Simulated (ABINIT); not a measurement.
# Quasiparticle gap of GaS (P6_3/mmc) in ABINIT, part 2 of 2

Wanted: ground state, empty states, screening and self-energy for GaS (P6_3/mmc).

ABINIT 10.8.3; PBE and many-body steps on it, plane waves. Known limits of the many-body steps: not at the basis limit; screening head approximate; coarse k mesh.

So far. Step 2 (Ground state): The gap is indirect, with the least direct gap 0.06 eV higher. Step 3 (Empty states on the mesh, 3×3×1 mesh, 294 bands): On this mesh the gap is 1.642 eV. The earlier step found 1.579 eV, so this mesh misses an edge.

## Step 4: Screening, 3×3×1 mesh, 268 bands, screening to 95.2 eV

The RPA dielectric matrix is built and inverted for each q.

This step: RPA screening on PBE with spin-orbit coupling, plane waves, norm-conserving pseudopotentials.

The input, run.abi:

```
acell 3*1.0 Angstrom
rprim 
  3.585000000019 -0.000000000004 0.000000000000
  -1.792500000006 3.104701072586 0.000000000000
  0.000000000000 0.000000000000 15.500000000000
ntypat 2
znucl 31 16
natom 8
typat 1 1 1 1 2 2 2 2
xred 
  0.333333333333 0.666666666667 0.170000000000
  0.666666666667 0.333333333333 0.670000000000
  0.333333333333 0.666666666667 0.330000000000
  0.666666666667 0.333333333333 0.830000000000
  0.333333333333 0.666666666667 0.600000000000
  0.666666666667 0.333333333333 0.100000000000
  0.333333333333 0.666666666667 0.900000000000
  0.666666666667 0.333333333333 0.400000000000
pp_dirpath "pseudos"
pseudos "Ga.upf, S.upf"
ecut 45
nspinor 2
ngkpt 3 3 1
nshiftk 1
shiftk 0 0 0
kptopt 1
chksymbreak 0
istwfk *1
occopt 1
irdwfk 1
optdriver 3
nband 268
ecuteps 3.5
inclvkb 0
awtr 1
symchi 1
indata_prefix "in"
outdata_prefix "out"
tmpdata_prefix "tmp"
gwmem 10
```

Run with:

```bash
$ OMP_NUM_THREADS=1 mpirun -n 8 abinit run.abi > log
```

Numbers of over 12 decimals in the logs are rounded to 6 here.

Output:

```text
.Version 10.8.3 of ABINIT. v10.8.2 released Aug 2026.

 Symmetries : space group P6_3/m m c (#194); Bravais hP (primitive hexag.)
[... echo of the input left out ...]
== DATASET  1 ==================================================================
-   mpi_nproc: 8, omp_nthreads: 1 (-1 if OMP is not activated)

--- !DatasetInfo
iteration_state: {dtset: 1, }
dimensions: {natom: 8, nkpt: 3, mband: 268, nsppol: 1, nspinor: 2, nspden: 1, mpw: 16842, }
cutoff_energies: {ecut:  45.0, pawecutdg:  -1.0, }
electrons: {nelect:   1.08000000E+02, charge:   0.00000000E+00, occopt:   1.00000000E+00, tsmear:   1.00000000E-02, }

 SCREENING: Calculation of the susceptibility and dielectric matrices

 Based on a program developped by R.W. Godby, V. Olevano, G. Onida, and L. Reining.
 Incorporated in ABINIT by V. Olevano, G.-M. Rignanese, and M. Torrent.
.Using double precision arithmetic ; gwpc =  8

[... cell and pseudopotentials left out ...]
--------------------------------------------------------------------------------

 ==== K-mesh for the wavefunctions ====
 Number of points in the irreducible wedge :     3
[... list of points left out ...]
 Together with 24 symmetry operations and time-reversal symmetry
 yields     9 points in the full Brillouin Zone.

 ==== Q-mesh for the screening function ====
 Number of points in the irreducible wedge :     3
[... list of points left out ...]
 Together with 24 symmetry operations and time-reversal symmetry
 yields     9 points in the full Brillouin Zone.

 setmesh: FFT mesh size selected  =    24x   24x  120
          total number of points  =        69120

 vcoul_init : cutoff-mode = AUXILIARY_FUNCTION
 q-points for optical limit:   1
     1)      0.000010    0.000020    0.000030

- screening: taking advantage of time-reversal symmetry
- Maximum band index for partially occupied states nbvw = 108
- Remaining bands to be divided among processors   nbcw = 160
- Number of bands treated by each node ~20

 Number of electrons calculated from density =  108.0000; Expected =  108.0000
 average of density, n =  0.092766
 r_s =    1.3704
 omega_plasma =   29.3798 [eV]

 calculating chi0 at frequencies [eV] :
  1    0.000000E+00    0.000000E+00
  2    0.000000E+00    2.937980E+01

--------------------------------------------------------------------------------
  q-point number  1        q = ( 0.000000, 0.000000, 0.000000) [r.l.u.]
--------------------------------------------------------------------------------
[... chi0 elements left out ...]
 For q-point:  0.000010 0.000020 0.000030
  dielectric constant =  11.4233
  dielectric constant without local fields =  13.2069

  Average fulfillment of the sum rule on Im[epsilon] for q-point    1 :     30.30  [%]
[... wings left out ...]
  q-point number  2        q = ( 0.333333, 0.000000, 0.000000) [r.l.u.]
--------------------------------------------------------------------------------
[... chi0 elements left out ...]
  Average fulfillment of the sum rule on Im[epsilon] for q-point    2 :     27.85  [%]

 [... 1 further q-points ...]
```

The job ended after 4.1 min (8 MPI ranks of Intel Xeon 6975P-C (Granite Rapids), shared host; peak memory 2.6 GiB; 33 min of CPU time).

This step gave:

```yaml
eps_infinity_with_local_fields_on_this_mesh_along_the_program_s_q_direction: 11.42
the_same_without_local_fields: 13.21
plasma_frequency: 29.38 eV
plane_waves_in_the_screening_matrix: 355
```

Local fields lower ε∞ by 14 %. On a Γ-centred mesh this coarse the value itself is usually too large, while a short band sum pulls it down.

## Step 5: Self-energy, 3×3×1 mesh, 268 bands, screening to 95.2 eV

The self-energy is evaluated for the states that the input lists, and the levels follow from it, in one-shot runs by the linearised quasiparticle equation.

This step: G0W0 on PBE with spin-orbit coupling, plane waves, norm-conserving pseudopotentials.

Changes to run.abi since step 4:

```diff
@@ -30,8 +30,15 @@
 irdwfk 1
-optdriver 3
+optdriver 4
 nband 268
+gwcalctyp 0
+ecutsigx 45
+symsigma 0
+nkptgw 1
+kptgw 
+  0.0000000000 0.0000000000 0.0000000000
+bdgw 
+  105 112
 ecuteps 3.5
-inclvkb 0
-awtr 1
-symchi 1
+irdscr 1
+ppmodel 1
 indata_prefix "in"
```

Output:

```text
.Version 10.8.3 of ABINIT. v10.8.2 released Aug 2026.

 Symmetries : space group P6_3/m m c (#194); Bravais hP (primitive hexag.)
[... echo of the input left out ...]
== DATASET  1 ==================================================================
-   mpi_nproc: 8, omp_nthreads: 1 (-1 if OMP is not activated)

--- !DatasetInfo
iteration_state: {dtset: 1, }
dimensions: {natom: 8, nkpt: 3, mband: 268, nsppol: 1, nspinor: 2, nspden: 1, mpw: 16842, }
cutoff_energies: {ecut:  45.0, pawecutdg:  -1.0, }
electrons: {nelect:   1.08000000E+02, charge:   0.00000000E+00, occopt:   1.00000000E+00, tsmear:   1.00000000E-02, }

 SIGMA: Calculation of the GW corrections

 Based on a program developped by R.W. Godby, V. Olevano, G. Onida, and L. Reining.
 Incorporated in ABINIT by V. Olevano, G.-M. Rignanese, and M. Torrent.
.Using double precision arithmetic ; gwpc =  8

[... cell and pseudopotentials left out ...]
--------------------------------------------------------------------------------

 ==== K-mesh for the wavefunctions ====
 Number of points in the irreducible wedge :     3
[... list of points left out ...]
 Together with 24 symmetry operations and time-reversal symmetry
 yields     9 points in the full Brillouin Zone.

 ==== Q-mesh for screening function ====
 Number of points in the irreducible wedge :     3
[... list of points left out ...]
 Together with 24 symmetry operations and time-reversal symmetry
 yields     9 points in the full Brillouin Zone.

 vcoul_init : cutoff-mode = AUXILIARY_FUNCTION
 q-points for optical limit:   1
     1)      0.000010    0.000020    0.000030
 setmesh: FFT mesh size selected  =    36x   36x  180
          total number of points  =       233280

 Number of electrons calculated from density =  108.0000; Expected =  108.0000
 average of density, n =  0.092766
 r_s =    1.3704
 omega_plasma =   29.3798 [eV]

 === KS Band Gaps ===
  >>>> For spin  1
   Minimum direct gap =   1.6424 [eV], located at k-point      :   0.0000  0.0000  0.0000
   Fundamental gap    =   1.6424 [eV], Top of valence bands at :   0.0000  0.0000  0.0000
                                       Bottom of conduction at :   0.0000  0.0000  0.0000
 SIGMA fundamental parameters:
 PLASMON POLE MODEL  1
 number of plane-waves for SigmaX                16751
 number of plane-waves for SigmaC and W            355
 number of plane-waves for wavefunctions         16751
 number of bands                                   268
 number of independent spin polarizations            1
 number of spinorial components                      2
 number of k-points in IBZ                           3
 number of q-points in IBZ                           3
 number of symmetry operations                      24
 number of k-points in BZ                            9
 number of q-points in BZ                            9
 number of frequencies for dSigma/dE                 9
 frequency step for dSigma/dE [eV]                0.25
 number of omega for Sigma on real axis              0
 max omega for Sigma on real axis  [eV]           0.00
 zcut for avoiding poles [eV]                     0.10

 EPSILON^-1 parameters (SCR file):
 dimension of the eps^-1 matrix on file            355
 dimension of the eps^-1 matrix used               355
 number of plane-waves for wavefunctions         16751
 number of bands                                   268
 number of q-points in IBZ                           3
 number of frequencies                               2
 number of real frequencies                          1
 number of imag frequencies                          1

 matrix elements of self-energy operator (all in [eV])

 Perturbative Calculation

--- !SelfEnergy_ee
iteration_state: {dtset: 1, }
kpoint     : [   0.000,    0.000,    0.000, ]
spin       : 1
KS_gap     :    1.642
QP_gap     :    2.746
Delta_QP_KS:    1.103
data: !SigmaeeData |
     Band     E0 <VxcDFT>   SigX SigC(E0)      Z dSigC/dE  Sig(E)    E-E0       E
      105   3.143 -14.301 -17.593   2.946   0.782  -0.279 -14.572  -0.271   2.872
      106   3.143 -14.301 -17.593   2.946   0.782  -0.279 -14.572  -0.271   2.872
      107   4.534 -13.446 -15.735   2.065   0.790  -0.266 -13.623  -0.177   4.357
      108   4.534 -13.446 -15.735   2.065   0.790  -0.266 -13.623  -0.177   4.357
      109   6.177 -12.607  -8.032  -3.424   0.805  -0.242 -11.681   0.927   7.103
      110   6.177 -12.607  -8.032  -3.424   0.805  -0.242 -11.681   0.927   7.103
      111   6.877 -12.991  -8.245  -3.479   0.800  -0.251 -11.977   1.014   7.891
      112   6.877 -12.991  -8.245  -3.479   0.800  -0.251 -11.977   1.014   7.891

== END DATASET(S) ==============================================================
================================================================================

 -outvars: echo values of variables after computation  --------
           etotal      0.0000000000E+00
            nband         268
             nkpt           3
          spgroup         194
 [... the other variables as echoed above ...]

 Calculation completed.
```

The job ended after 70 s (8 MPI ranks; peak memory 2.6 GiB; 9.3 min of CPU time).

This step gave:

| Quantity | Value |
| --- | --- |
| G0W0 gap on the points computed | 2.746 eV |
| starting gap on the mesh | 1.642 eV |
| k of the valence top | 0, 0, 0 |
| k of the conduction bottom | 0, 0, 0 |
| Z at the valence top | 0.79 |
| Z at the conduction bottom | 0.805 |
| least direct G0W0 gap on the computed points | 2.746 eV |

The gap on the mesh goes from 1.64 eV to 2.75 eV, a correction of +1.10 eV. The start differs from the 1.58 eV found before because the two sample other k points.

Limits: finite bands, cutoff and mesh; screening head approximate; coarse k mesh. v1 is the top filled band, c1 the lowest empty one. The levels before and after the correction (eV, zero at the valence-band top of each column):

|  | conduction bottom | valence top |
| --- | --- | --- |
| Kohn-Sham | 1.64 | 0.00 |
| G0W0 | 2.75 | 0.00 |

|  | level | energy (eV) |
| --- | --- | --- |
| Kohn-Sham | Γ v4-v3 | -1.392 |
| Kohn-Sham | Γ v2-v1 | 0.000 |
| Kohn-Sham | Γ c1-c2 | 1.642 |
| Kohn-Sham | Γ c3-c4 | 2.343 |
| G0W0 | Γ v4-v3 | -1.485 |
| G0W0 | Γ v2-v1 | 0.000 |
| G0W0 | Γ c1-c2 | 2.746 |
| G0W0 | Γ c3-c4 | 3.534 |

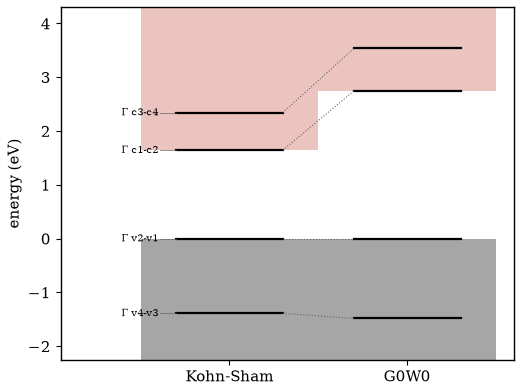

Levels before and after the correction. Shaded: valence and conduction bands.

## Step 6: Where the time went

Times are wall times on the hardware named with each run, good to a factor of about two.

| step | time | share | memory (GiB) |
| --- | --- | --- | --- |
| ground state | 16 min | 42 % | 1.7 |
| empty states on the mesh | 17 min | 44 % | 0.95 |
| screening | 4.1 min | 11 % | 2.6 |
| self-energy | 70 s | 3 % | 2.6 |

## Step 7: Summary of results

| Item | Value |
| --- | --- |
| PBE gap | 1.58 eV, indirect |
| G0W0 gap on the mesh | 2.75 eV |
| G0W0 gap over the zone (rigid shift) | 2.68 eV |
| GW settings | 3×3×1 mesh, 268 bands, screening to 95.2 eV, Godby-Needs plasmon pole |
| known limits | not at the basis limit; screening head approximate; coarse k mesh |

What this shows: G0W0 moves the gap on the mesh from 1.64 eV to 2.75 eV (+1.10 eV), with Z of 0.79 and 0.81 at the edges. The mesh misses the band edges by 0.06 eV in all; a rigid shift gives 2.68 eV for the zone. Local fields lower the RPA ε∞ on this mesh from 13.21 to 11.42; a Γ-centred mesh this coarse tends to raise both, most where the direct gap is narrow, while a short band sum lowers them. Only 1 of the mesh's irreducible points was corrected, so a valley elsewhere could overtake. Against experiment, by G0W0@PBE: the direct gap of 2.75 eV lies −0.30 eV from the measured 3.05 eV (direct, 77 K, quoted 2022); the gap of 2.68 eV lies +0.10 eV from the measured 2.58 eV (indirect, 300 K, 2024); the gap of 2.68 eV lies +0.16 eV from the measured 2.52 eV (optical, 2022). An exciton line or allowed optical edge lies below the quasiparticle gap by the binding energy; a forbidden edge can push the onset above it. The calculation has static nuclei and no excitons; a measured gap holds zero-point and thermal motion, which mostly lowers it. Bands and cutoff are finite, so the gap is not at the basis limit. The miss can reach some tenths of an eV and take either sign; the mesh is an error of its own. In the G0W0 run levels were corrected at 1 k point alone, so a gap called «on the mesh» is the least over those, and an edge elsewhere would be missed. A denser mesh or path gives a starting gap of 1.58 eV: the GW mesh misses a band edge, so its gaps are not the fundamental one. The 3×3×1 mesh is coarse for this cell, which bears on the long-range parts of exchange and screening. The long-wavelength limit of the screening leaves out the non-local commutator, which shifts ε∞.

[Paths, hosts, dates, memory and timing lines, banners, echoed tables and standing remarks are left out of the program output.]

[Logs are printed without paths, hosts, clocks, repeated set-up lines and the standing remarks that a program may print on its own settings, such as how far it seeks lower states.]

[Runs of the session that timed out or met a known fault of the program may be left out.]

[Hosts, paths, dates, database ids (printed as entryN), source tags and the programs' standing remarks are cut or masked in the printed files.]

[G0W0 gaps are taken among the corrected bands and points alone; a level outside them can change the order at an edge.]

[Where the unnamed code stands beside ABINIT at settings called matched, ABINIT's density can come from a denser mesh and the files from another edition; pairs whose starting gaps differed by over 0.03 eV were left out, so agreement reads better than it is.]
